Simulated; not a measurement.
**Run report: SrAlSi (charge +0.2), single-point calculation**

- system: SrAlSi (P-6m2, 3 atoms in the cell, total charge +0.2)
- method: DFT PBE, scalar-relativistic, plane waves, PAW, no spin polarisation

The structure derives from a Materials Project entry. Figures and captions count atoms from 1; the log counts them from 0 in places.

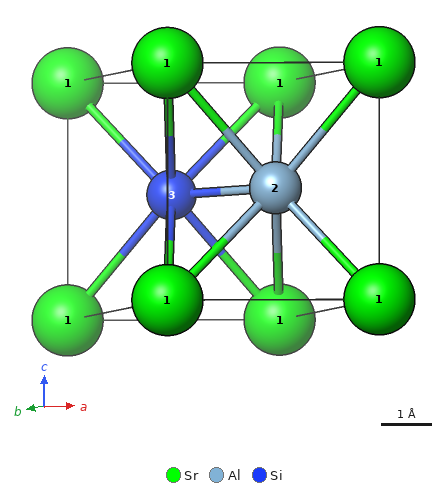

The structure (ball-and-stick view of the cell of the calculation, seen at an oblique angle; atoms are numbered from 1 in the order of the input).

The input:
```yaml
crystal:
  lattice:
    - [4.2497802178, 0.0, 0.0]
    - [-2.1248901089, 3.6804176291, 0.0]
    - [0.0, 0.0, 4.77949609]
  atoms:
    - { symbol: Sr, position: [0.0, 0.0, 0.0] }
    - { symbol: Al, position: [0.66666667, 0.33333333, 0.5] }
    - { symbol: Si, position: [0.33333333, 0.66666667, 0.5] }
total_charge: 0.2
basis:
  ecutwfc: 420
  fft_grid_basis: typed
kpoints:
  mp_grid: { grid: [9, 9, 8] }
hamiltonian:
  xc: pbe
scf:
  occupations: { method: gaussian, width: 0.05 }
output:
  forces: true
  stress: true
  eigenvalues: true
  bader: true
  write_density: true
  volumetric_format: npy
```

Run as:
```bash
dft run input.yaml --threads 1 --pin off --max-ram 2560MiB --backend cpu --events-out ev --progress --plain --runs-dir out
```

Output:
```
Engine: dft, aarch64-unknown-linux-gnu
Pseudopotentials: kind: paw
Pseudopotential: Sr, paw, valence charge 10, recommended cutoff 420 eV (normal), Sr.paw
Pseudopotential: Al, paw, valence charge 3, recommended cutoff 420 eV (normal), Al.paw
Pseudopotential: Si, paw, valence charge 4, recommended cutoff 420 eV (normal), Si.paw
Functional definition: PBE
  parameter kappa = 0.804
  parameter beta = 0.06672455060314922
  exchange = pbe_x(kappa = kappa, mu = beta*pi^2/3)
  correlation = pbe_c(beta = beta)
Crystal: 3 atoms, lattice volume = 74.756 Å³
Basis set: ecut = 420 eV, 1473 PW (Γ), exchange–correlation on 60×60×64 points (8 copies of the dense FFT grid, shifted against one another)
Bands: 13, of which v1, the nominal top of the filled ones, is band 8 counted from 1 (7 counted from 0)
Symmetry: 12 space group operations
Space group: P-6m2 (ITA 187), of the structure as read, at distance tolerance 4.2e-5 Å
k-points: 60 of 648 (time reversal used)
Non-local potential: Sr, projectors of the file, l = 0: 3, l = 1: 2, l = 2: 2
Non-local potential: Al, projectors of the file, l = 0: 2, l = 1: 2, l = 2: 1
Non-local potential: Si, projectors of the file, l = 0: 2, l = 1: 2, l = 2: 2
PAW form: soft (Blöchl's): semilocal exchange-correlation on the pseudo side does not see the compensation charge
PAW one-centre angular grid: Sr, 110 points (default); XC on 64 Gauss nodes
PAW one-centre angular grid: Al, 110 points (default); XC on 64 Gauss nodes
PAW one-centre angular grid: Si, 110 points (default); XC on 64 Gauss nodes
Initial density: superposition of atomic densities (neutral atoms scaled as one to the charged cell's electrons: chi_scale 0, normalization atom), corrected by the library's trained network
Initial wavefunctions: pseudopotential atomic-orbital guess
Functional: x = pbe(κ = 0.804, μ = 0.2195149727645171), c = pbe(β = 0.06672455060314922)
SCF iter   1: F=—  HF=-4720.225340 eV  |F-HF|=—  |Δ(HF+E_count)|=         —  Δρ=8.43e-3  dr2=9.66e-2  ethr=1.77e-3  ⟨swp⟩=7.1  Hψ=6031  notcnv=0
preconditioner: auto → none  [metal: Δε(μ)=0.068 eV  Ē_g=6.578 eV  σ=0.050 eV  W_gap=0.49  n_scr=8 (ndim 8)  ℏωp=12.7 eV  f_vac=0.000  D(μ)=1.52/eV (n_scr^D=8)  sad-step TF]
SCF iter   2: F=—  HF=-4720.195997 eV  |F-HF|=—  |Δ(HF+E_count)|=   2.93e-2  Δρ=4.55e-3  dr2=3.73e-2  ethr=5.75e-4  ⟨swp⟩=2.4  Hψ=1423  notcnv=0  defer=24
SCF iter   3: F=—  HF=-4720.181049 eV  |F-HF|=—  |Δ(HF+E_count)|=   1.49e-2  Δρ=1.61e-3  dr2=4.07e-3  ethr=2.22e-4  ⟨swp⟩=3.1  Hψ=1755  notcnv=0  defer=27
SCF iter   4: F=—  HF=-4720.179859 eV  |F-HF|=—  |Δ(HF+E_count)|=   1.19e-3  Δρ=4.82e-4  dr2=1.36e-4  ethr=2.42e-5  ⟨swp⟩=2.0  Hψ=992  notcnv=0  defer=27
SCF iter   5: F=—  HF=-4720.179848 eV  |F-HF|=—  |Δ(HF+E_count)|=   1.16e-5  Δρ=1.11e-4  dr2=1.51e-5  ethr=8.12e-7  ⟨swp⟩=3.0  Hψ=1271  notcnv=0  defer=27
SCF iter   6: F=—  HF=-4720.179827 eV  |F-HF|=—  |Δ(HF+E_count)|=   2.06e-5  Δρ=3.23e-5  dr2=1.65e-6  ethr=9.00e-8  ⟨swp⟩=2.0  Hψ=1035  notcnv=0  defer=27
SCF iter   7: F=-4720.179827 eV  HF=-4720.179827 eV  |F-HF|=3.13e-8  |Δ(HF+E_count)|=   3.65e-7  Δρ=6.08e-6  dr2=5.53e-8  ethr=5.95e-10  ⟨swp⟩=7.7  Hψ=4873  notcnv=0
SCF 1 converged in 7 iterations: F = -4720.179827 eV  dr2 = 5.53e-8
  greatest PAW one-centre occupation: 0.987 electrons in one spin orbital (limit 2), on the Sr atom at site 0 (counted from 0), in its partial waves of l = 0
```

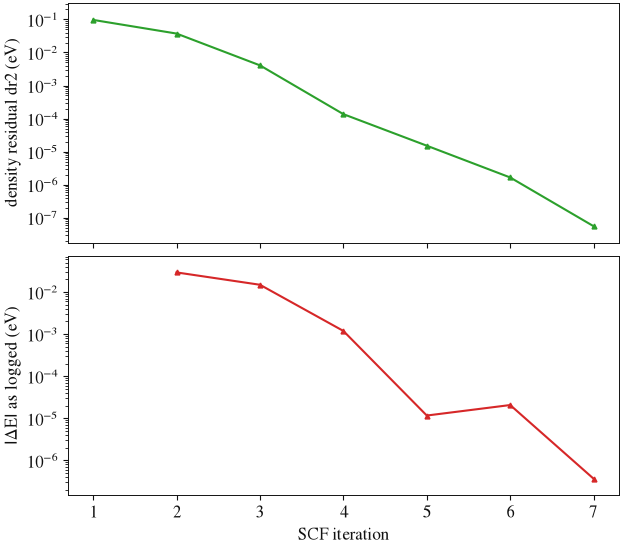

Convergence of the self-consistent field: density residual dr2 and size of the energy change against the SCF iteration. The residual falls at every step.

```
SCF converged after 7 iterations
Free energy (F): -4720.179827 eV
Harris-Foulkes:  -4720.179827 eV  (|F-HF|=3.13e-8)
Internal energy: -4720.177870 eV  (E = F + TS)
E sigma→0 (E₀):  -4720.178848 eV
Entropy (-TS):   -0.001957 eV (-0.652 meV/atom)
Fermi energy:    7.178328 eV
--- Per-component energies (eV) ---
  E_band       = -88.227458
  E_kinetic    = 304.800599
  E_local      = -704.335861  (includes V_loc(G=0)·N_el)
  E_nonlocal   = 237.673014
  E_hartree    = 177.507030
  E_xc         = -265.853466
  E_vxc        = -234.663585  (∫ρ·V_xc dr)
  E_paw        = -3674.761112  (= ΣΔE_a)
  E_vpaw       = -46.718237  (= ΣTr[D̂ρ^β])
  E_aug_tail   = 0.000003  (compensation charges beyond the density's cutoff)
  E_ewald      = -795.208076
  E_smearing   = -0.001957  (= −TS)
  E_closure    = -0.000000  (closes the sum)
  E_deformation_potential = 2.780192  (in the stress; not in F)
  Σ components = -4720.179827   (vs F -4720.179827, Δ=0.00e0)
--- Forces (eV/Å), atoms counted from 1 ---
  atom   1  Sr     0.00000000    -0.00000000     0.00000000
  atom   2  Al     0.00000000     0.00000000     0.00000000
  atom   3  Si     0.00000000    -0.00000000     0.00000000
  max |Σ_I F_I| component: 7.40e-17 eV/Å
--- Stress (GPa, compression-positive) ---
        2.764147       0.000000       0.000000
        0.000000       2.764147       0.000000
        0.000000       0.000000       2.225193
  P = ⅓ Tr σ = 2.5845 GPa (25.845 kbar)
--- Band table (eV; the first three rows and the last of 60) ---
  k-point 0: bands = ["-28.0610", "-10.1553", "-10.0151", "-10.0151", "-2.3901", "5.5543", "5.9885", "5.9885", "6.9387", "8.2187", "9.7582", "9.7582", "11.5514"]
  k-point 1: bands = ["-28.0608", "-10.1676", "-10.0144", "-10.0144", "-2.3176", "4.9263", "6.0311", "6.0311", "7.6054", "8.3204", "9.4560", "9.4560", "11.4235"]
  k-point 2: bands = ["-28.0603", "-10.1971", "-10.0127", "-10.0127", "-2.1318", "4.0454", "6.1413", "6.1413", "8.3273", "8.9004", "9.0042", "9.0042", "10.6974"]
  k-point 59: bands = ["-28.0472", "-10.1678", "-10.1397", "-10.1389", "-0.3490", "1.4952", "3.8540", "5.7206", "6.4566", "9.4785", "11.3884", "11.8628", "12.2892"]
--- Bader charges: 3 sites ---
  site symbol  charge [e]  shift [e]
     0     Sr      1.3104     0.0000
     1     Al      1.1342     0.0016
     2     Si     -2.2447     0.0016
  estimated error of the sums over rays = 8.3e-4 e
```

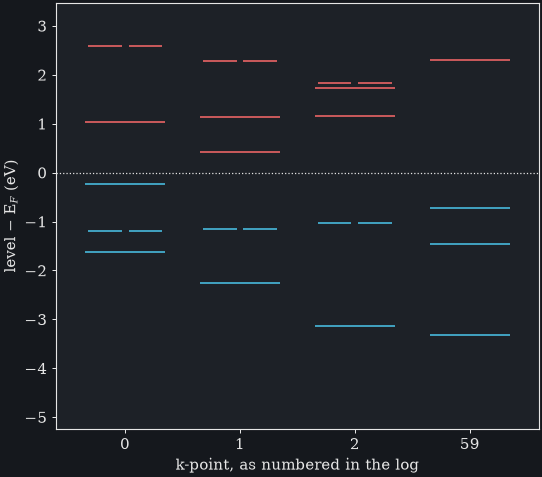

Kohn–Sham levels near the Fermi level (dotted) at the few k-points that the log prints; levels within 0.02 eV of each other stand side by side. The system is metallic on the full mesh.

Results in brief:

```tsv
quantity	value
outcome	converged
space group (tolerance 0.01 Å)	P-6m2 (187)
electrons treated	16.800
free energy	−4720.1798 eV
Fermi energy	7.178 eV
gap on the k-point mesh	none (metallic)
pressure	2.58 GPa
largest force (length of the vector)	under 0.001 eV/Å
hardware	1 thread of Arm Neoverse V2, 24 GiB of memory available, shared host
wall time	33 s
peak memory	0.36 GiB
```
